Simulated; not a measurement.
## Geometry relaxation, with input and output: BSiNH3F

BSiNH3F, computed with RKS PBE0-D4/def2-TZVP.

The geometry: PBE-D4/def2-SVP start. Figures and captions count atoms from 1; the log counts them from 0 in places.

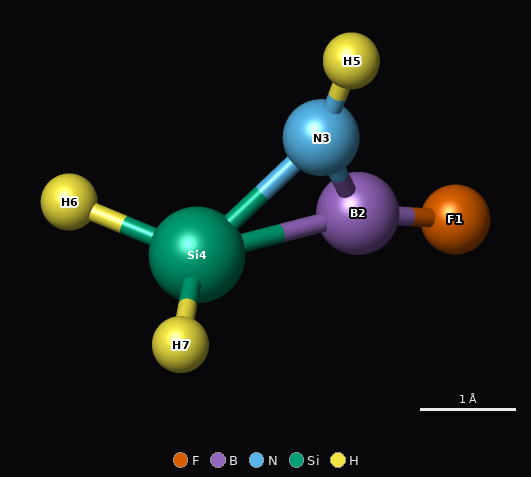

The structure as given in the input (ball-and-stick view, seen at a tilt; atoms are numbered from 1 in the order of the input). Bond lengths as drawn: B–F 1.33 Å, B–N 1.39 Å, B–Si 1.95 Å, H–N 1.02 Å, H–Si 1.51 Å and N–Si 1.81 Å.

The input:
```yaml
crystal:
  periodic: [false, false, false]
  atoms:
    - {symbol: F, position_ang: [-0.891791, -2.157780, 0.812275]}
    - {symbol: B, position_ang: [-0.428167, -0.988884, 0.377228]}
    - {symbol: N, position_ang: [0.752266, -0.510208, -0.174696]}
    - {symbol: Si, position_ang: [-0.371797, 0.904781, -0.067723]}
    - {symbol: H, position_ang: [1.685058, -0.828086, -0.455047]}
    - {symbol: H, position_ang: [-0.764977, 1.505598, -1.391653]}
    - {symbol: H, position_ang: [0.080810, 2.006579, 0.853917]}
basis:
  gaussian: {orbitals: def2-TZVP}
hamiltonian: {xc: pbe0, dispersion: d4}
relax: {f_tol: 0.005, max_steps: 150}
```

Run on 2 threads of Arm Neoverse V1, 23 GiB of memory available, shared host.

Run as:
```bash
dft run in.yaml --threads 2 --pin off --events-out ev --progress --plain --max-ram 4352MiB
```

Log:
```
Functional definition: PBE0
  name "PBE0"
  cite "Adamo & Barone, J. Chem. Phys. 110, 6158 (1999) doi:10.1063/1.478522"
  cite "Perdew, Burke & Ernzerhof, Phys. Rev. Lett. 77, 3865 (1996) doi:10.1103/PhysRevLett.77.3865"
  parent pbe
  parameter a = 0.25
  parameter kappa = 0.804
  parameter beta = 0.06672455060314922
  exchange = (1 - a)*pbe_x(kappa = kappa, mu = beta*pi^2/3) + a*exact_x
  correlation = pbe_c(beta = beta)
880 factors; their error is unknown
mean field evaluation 1: about -12797.5120 eV, gradient 6.2e1 eV
mean field evaluation 2: about -12782.9023 eV, gradient 9.6e1 eV
mean field evaluation 4: about -12804.6467 eV, gradient 7.4e0 eV
mean field evaluation 8: about -12804.7740 eV, gradient 1.9e-1 eV
mean field evaluation 16: about -12804.7741 eV, gradient 8.4e-6 eV
mean field -12804.77408192 eV, -470.5667681231 hartree, gradient 8.4e-6 eV, S^2 0.000000; 0 other end points of the search recorded, 0 dependent functions left out
the calculation of the forces begins
reference -12804.77411230 eV, -470.5667692392 hartree; 19, 19 occupied and 129, 129 virtual orbitals, 880 factors
relax step   1: F+E_penalty+E_count = -12804.87304619 eV  Δ(F+E_penalty+E_count) = +0.000e0 eV  max|allowed force component| = 6.212e-1 eV/Å  Δτ_max = 0.0000 Å  (27 SCF iters, accepted)
these checks for a lower state are left out or cut short: starts, cluster_reference, orbital_swaps, neighbouring_geometries, increment
880 factors; their error is unknown
mean field -12804.80409967 eV, -470.5678712550 hartree, gradient 1.3e-5 eV, S^2 0.000000; 0 other end points of the search recorded, 0 dependent functions left out
the calculation of the forces begins
reference -12804.80412997 eV, -470.5678723684 hartree; 19, 19 occupied and 129, 129 virtual orbitals, 880 factors
relax step   2: F+E_penalty+E_count = -12804.90332348 eV  Δ(F+E_penalty+E_count) = -3.028e-2 eV  max|allowed force component| = 3.968e-1 eV/Å  Δτ_max = 0.0188 Å  (32 SCF iters, accepted)
these checks for a lower state are left out or cut short: starts, cluster_reference, orbital_swaps, neighbouring_geometries, increment
880 factors; their error is unknown
mean field -12804.81216244 eV, -470.5681675563 hartree, gradient 1.3e-5 eV, S^2 0.000000; 0 other end points of the search recorded, 0 dependent functions left out
the calculation of the forces begins
reference -12804.81219263 eV, -470.5681686657 hartree; 19, 19 occupied and 129, 129 virtual orbitals, 880 factors
relax step   3: F+E_penalty+E_count = -12804.91161836 eV  Δ(F+E_penalty+E_count) = -8.295e-3 eV  max|allowed force component| = 1.080e-1 eV/Å  Δτ_max = 0.0159 Å  (32 SCF iters, accepted)
these checks for a lower state are left out or cut short: starts, cluster_reference, orbital_swaps, neighbouring_geometries, increment
880 factors; their error is unknown
mean field evaluation 32: about -12804.7636 eV, gradient 1.9e-3 eV
mean field -12804.81254223 eV, -470.5681815133 hartree, gradient 1.3e-5 eV, S^2 0.000000; 0 other end points of the search recorded, 0 dependent functions left out
the calculation of the forces begins
reference -12804.81257237 eV, -470.5681826210 hartree; 19, 19 occupied and 129, 129 virtual orbitals, 880 factors
relax step   4: F+E_penalty+E_count = -12804.91198695 eV  Δ(F+E_penalty+E_count) = -3.686e-4 eV  max|allowed force component| = 1.615e-1 eV/Å  Δτ_max = 0.0142 Å  (32 SCF iters, accepted)
these checks for a lower state are left out or cut short: starts, cluster_reference, orbital_swaps, neighbouring_geometries, increment
880 factors; their error is unknown
mean field -12804.81287623 eV, -470.5681937874 hartree, gradient 1.3e-5 eV, S^2 0.000000; 0 other end points of the search recorded, 0 dependent functions left out
the calculation of the forces begins
reference -12804.81290637 eV, -470.5681948950 hartree; 19, 19 occupied and 129, 129 virtual orbitals, 880 factors
relax step   5: F+E_penalty+E_count = -12804.91231279 eV  Δ(F+E_penalty+E_count) = -3.258e-4 eV  max|allowed force component| = 1.821e-2 eV/Å  Δτ_max = 0.0038 Å  (32 SCF iters, accepted)
these checks for a lower state are left out or cut short: starts, cluster_reference, orbital_swaps, neighbouring_geometries, increment
880 factors; their error is unknown
mean field -12804.81289157 eV, -470.5681943513 hartree, gradient 2.4e-5 eV, S^2 0.000000; 0 other end points of the search recorded, 0 dependent functions left out
the calculation of the forces begins
reference -12804.81292171 eV, -470.5681954590 hartree; 19, 19 occupied and 129, 129 virtual orbitals, 880 factors
relax step   6: F+E_penalty+E_count = -12804.91233132 eV  Δ(F+E_penalty+E_count) = -1.854e-5 eV  max|allowed force component| = 9.392e-3 eV/Å  Δτ_max = 0.0015 Å  (23 SCF iters, accepted)
these checks for a lower state are left out or cut short: starts, cluster_reference, orbital_swaps, neighbouring_geometries, increment
880 factors; their error is unknown
mean field -12804.81289748 eV, -470.5681945684 hartree, gradient 6.0e-5 eV, S^2 0.000000; 0 other end points of the search recorded, 0 dependent functions left out
the calculation of the forces begins
reference -12804.81292762 eV, -470.5681956761 hartree; 19, 19 occupied and 129, 129 virtual orbitals, 880 factors
relax step   7: F+E_penalty+E_count = -12804.91233594 eV  Δ(F+E_penalty+E_count) = -4.617e-6 eV  max|allowed force component| = 2.034e-3 eV/Å  Δτ_max = 0.0004 Å  (20 SCF iters, accepted)
880 factors; their error is unknown
mean field evaluation 64: about -12804.8128 eV, gradient 1.9e-1 eV
```

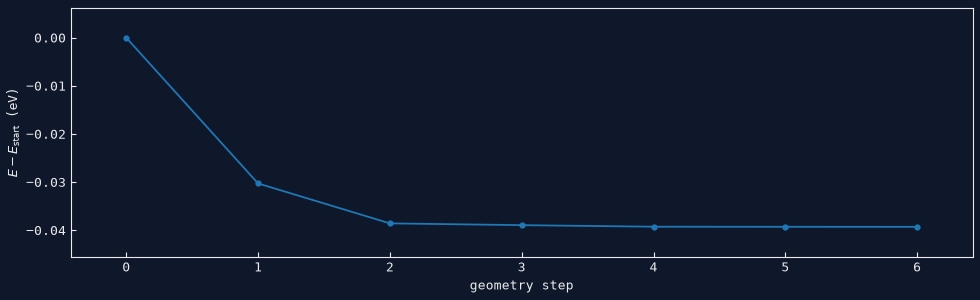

Progress of the relaxation, step by step (the first geometry is step 0 here and step 1 in the log).

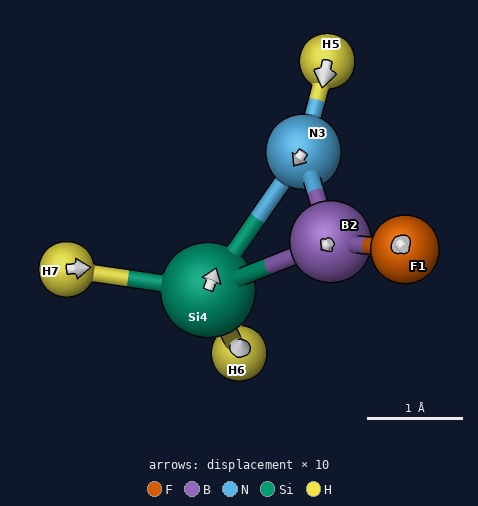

The starting structure with the displacements as white arrows, magnified 10 times (ball-and-stick view, seen at a tilt). The two geometries are laid on each other by the best rigid fit. Over 6 geometry steps the energy falls by 0.039 eV. Largest force component: 0.62 eV/Å at the start, 0.002 eV/Å at the end. H5 moves most after the best rigid fit: 0.032 Å. Largest moves by element: H 0.032 Å, F 0.029 Å, Si 0.026 Å, N 0.019 Å, B 0.016 Å. Distances before and after: N3–Si4 1.810 → 1.767 Å, B2–Si4 1.946 → 1.921 Å, Si4–H6 1.506 → 1.486 Å, N3–H5 1.025 → 1.009 Å. (Atoms are counted from 1 in the order of the input.)

```
mean field -12804.81289748 eV, -470.5681945684 hartree, gradient 6.0e-5 eV, S^2 0.000000; 1 other end points of the search recorded, 0 dependent functions left out
the calculation of the forces begins
reference -12804.81292762 eV, -470.5681956761 hartree; 19, 19 occupied and 129, 129 virtual orbitals, 880 factors
Total energy: -12804.91236608 eV, -470.5718499722 hartree
Atom 0 at    -0.871804    -2.140763     0.801094 Å, force     0.000272     0.000913    -0.000322 eV/Å
Atom 1 at    -0.433067    -0.973421     0.375122 Å, force    -0.002034    -0.000390     0.000884 eV/Å
Atom 2 at     0.740208    -0.495002    -0.173607 Å, force     0.001027    -0.001569    -0.000062 eV/Å
Atom 3 at    -0.349502     0.892477    -0.073105 Å, force     0.000938    -0.000307    -0.000282 eV/Å
Atom 4 at     1.655503    -0.821386    -0.445430 Å, force     0.000443     0.001194    -0.000422 eV/Å
Atom 5 at    -0.757136     1.487644    -1.372564 Å, force    -0.000296     0.000096     0.000174 eV/Å
Atom 6 at     0.077201     1.982451     0.842791 Å, force    -0.000350     0.000063     0.000029 eV/Å
Dipole moment:     0.291652     0.162555    -0.146152 e Å
```

Trajectory as extended XYZ (Å, eV, eV/Å), 7 frames, from step=1 to step=7:
```
7
Properties=species:S:1:pos:R:3:forces:R:3 step=1 energy=-12804.87305
F    -0.8918   -2.1578    0.8123    0.2366   0.5149  -0.2020
B    -0.4282   -0.9889    0.3772    0.1714  -0.0518  -0.0585
N     0.7523   -0.5102   -0.1747   -0.2405   0.2131   0.0437
Si   -0.3718    0.9048   -0.0677    0.4979  -0.4584  -0.0820
H     1.6851   -0.8281   -0.4550   -0.6212   0.1780   0.1941
H    -0.7650    1.5056   -1.3917    0.0752  -0.1413   0.3108
H     0.0808    2.0066    0.8539   -0.1195  -0.2546  -0.2061
7
Properties=species:S:1:pos:R:3:forces:R:3 step=2 energy=-12804.90332
F    -0.8853   -2.1432    0.8067    0.1130   0.1887  -0.0844
B    -0.4259   -0.9807    0.3741   -0.0210  -0.0012   0.0074
N     0.7484   -0.5048   -0.1745   -0.2144   0.2646   0.0217
Si   -0.3623    0.8999   -0.0700    0.2964  -0.3968  -0.0222
H     1.6697   -0.8224   -0.4504   -0.1628   0.0365   0.0529
H    -0.7607    1.4932   -1.3782    0.0189  -0.0317   0.0768
H     0.0775    1.9899    0.8466   -0.0302  -0.0601  -0.0524
7
Properties=species:S:1:pos:R:3:forces:R:3 step=3 energy=-12804.91162
F    -0.8791   -2.1374    0.8031    0.0317  -0.0228  -0.0068
B    -0.4292   -0.9758    0.3742   -0.1080  -0.0038   0.0412
N     0.7404   -0.4956   -0.1736    0.0345   0.0422  -0.0221
Si   -0.3548    0.8910   -0.0708    0.0515  -0.0182  -0.0155
H     1.6577   -0.8122   -0.4483    0.0149  -0.0234  -0.0004
H    -0.7540    1.4835   -1.3732   -0.0148   0.0116  -0.0045
H     0.0805    1.9785    0.8429   -0.0098   0.0145   0.0081
7
Properties=species:S:1:pos:R:3:forces:R:3 step=4 energy=-12804.91199
F    -0.8735   -2.1367    0.8008    0.0028  -0.0206   0.0034
B    -0.4317   -0.9713    0.3741    0.0649   0.0223  -0.0291
N     0.7443   -0.4940   -0.1754   -0.1615  -0.0077   0.0624
Si   -0.3490    0.8928   -0.0734    0.0314  -0.0230  -0.0068
H     1.6569   -0.8259   -0.4449    0.0562   0.0012  -0.0214
H    -0.7603    1.4861   -1.3716    0.0008   0.0125  -0.0105
H     0.0746    1.9811    0.8447    0.0054   0.0153   0.0020
7
Properties=species:S:1:pos:R:3:forces:R:3 step=5 energy=-12804.91231
F    -0.8726   -2.1400    0.8012    0.0062  -0.0055  -0.0011
B    -0.4320   -0.9737    0.3748   -0.0182   0.0072   0.0053
N     0.7410   -0.4950   -0.1739    0.0091  -0.0085  -0.0015
Si   -0.3493    0.8921   -0.0731   -0.0016   0.0063  -0.0008
H     1.6560   -0.8227   -0.4453    0.0002   0.0064  -0.0015
H    -0.7578    1.4884   -1.3718    0.0015  -0.0034  -0.0020
H     0.0761    1.9829    0.8425    0.0029  -0.0025   0.0017
7
Properties=species:S:1:pos:R:3:forces:R:3 step=6 energy=-12804.91233
F    -0.8720   -2.1406    0.8011    0.0021  -0.0008  -0.0006
B    -0.4328   -0.9735    0.3751   -0.0057   0.0030   0.0014
N     0.7402   -0.4947   -0.1737    0.0059  -0.0094  -0.0001
Si   -0.3499    0.8925   -0.0730    0.0032   0.0021  -0.0017
H     1.6555   -0.8213   -0.4454   -0.0026   0.0040   0.0001
H    -0.7570    1.4874   -1.3727   -0.0011   0.0007   0.0016
H     0.0774    1.9823    0.8429   -0.0019   0.0002  -0.0007
7
Properties=species:S:1:pos:R:3:forces:R:3 step=7 energy=-12804.91234
F    -0.8718   -2.1408    0.8011    0.0003   0.0009  -0.0003
B    -0.4331   -0.9734    0.3751   -0.0020  -0.0004   0.0009
N     0.7402   -0.4950   -0.1736    0.0010  -0.0016  -0.0001
Si   -0.3495    0.8925   -0.0731    0.0009  -0.0003  -0.0003
H     1.6555   -0.8214   -0.4454    0.0004   0.0012  -0.0004
H    -0.7571    1.4876   -1.3726   -0.0003   0.0001   0.0002
H     0.0772    1.9825    0.8428   -0.0003   0.0001   0.0000
```

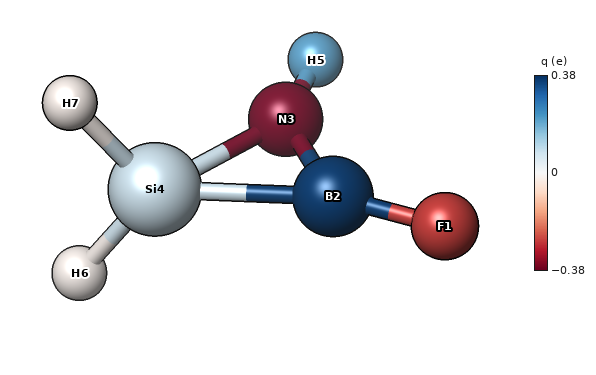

Mulliken charges, as the colour of each atom (ball-and-stick view, seen at a tilt; atoms are numbered from 1 in the order of the input). By element: F −0.26, B +0.36, N −0.37, Si +0.08 and H −0.02 to +0.22 e.

Key numbers:

| quantity | value |
| --- | --- |
| outcome | converged |
| total energy | −12804.9124 eV |
| mean-field energy | −12804.8129 eV |
| dispersion energy | −0.0994 eV |
| SCF solution under orbital rotations | stable |
| largest force (length of the vector) at the end | 0.002 eV/Å |
| dipole moment | 1.75 D |
| wall time | 21 s (CPU time 40 s) |
| peak memory | 0.27 GiB |
